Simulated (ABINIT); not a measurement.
# The band structure of PtSeS

PtSeS, trigonal, space group P3m1 (No. 156), with a = 3.682 Å and c = 5.426 Å. The bands below were taken from an LDA calculation by ABINIT (a plane-wave cutoff of 1061 eV). Dots are the computed points. Zero is the top of the valence band.

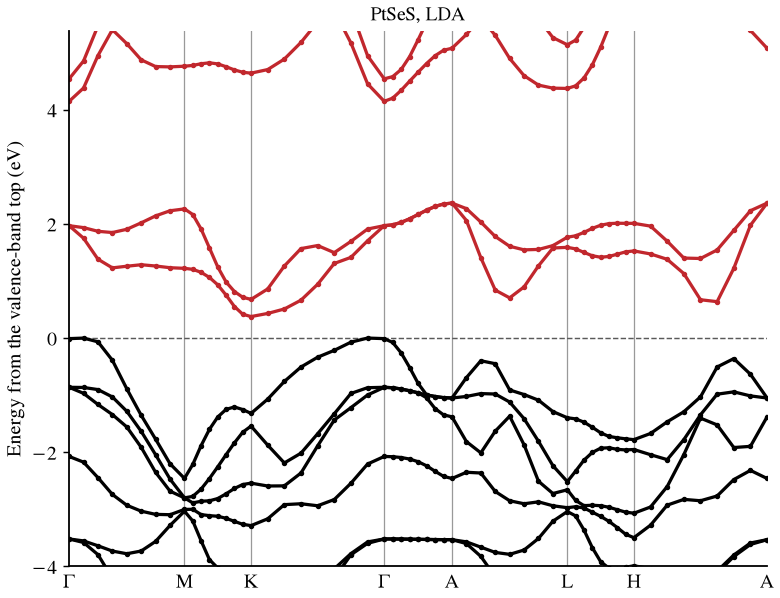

Along this path the valence-band top lies between Γ and K (about 12 % of the way from Γ) and the conduction-band bottom at K. That makes an indirect gap of 0.38 eV. Vertical transitions start at 1.14 eV, between A and H (about 38 % of the way from A). The run leaves out spin–orbit coupling, which for Pt splits and shifts bands noticeably. The structure is taken as given: this run doesn't tell whether it is the form that the compound takes at room conditions.

Wall times in the study that this comes from, which may hold more runs than are used here (ABINIT, LDA, PtSeS, 3 atoms, cutoff 39 Ha), all on 4 MPI ranks of Arm Neoverse N1, shared host:

| run | k-mesh | wall time |
| --- | --- | --- |
| SCF | 6×6×4 | 73 s |
| bands | – | 99 s |

Each time is that of one step. Some steps read the files of earlier runs, which need not all be listed here.
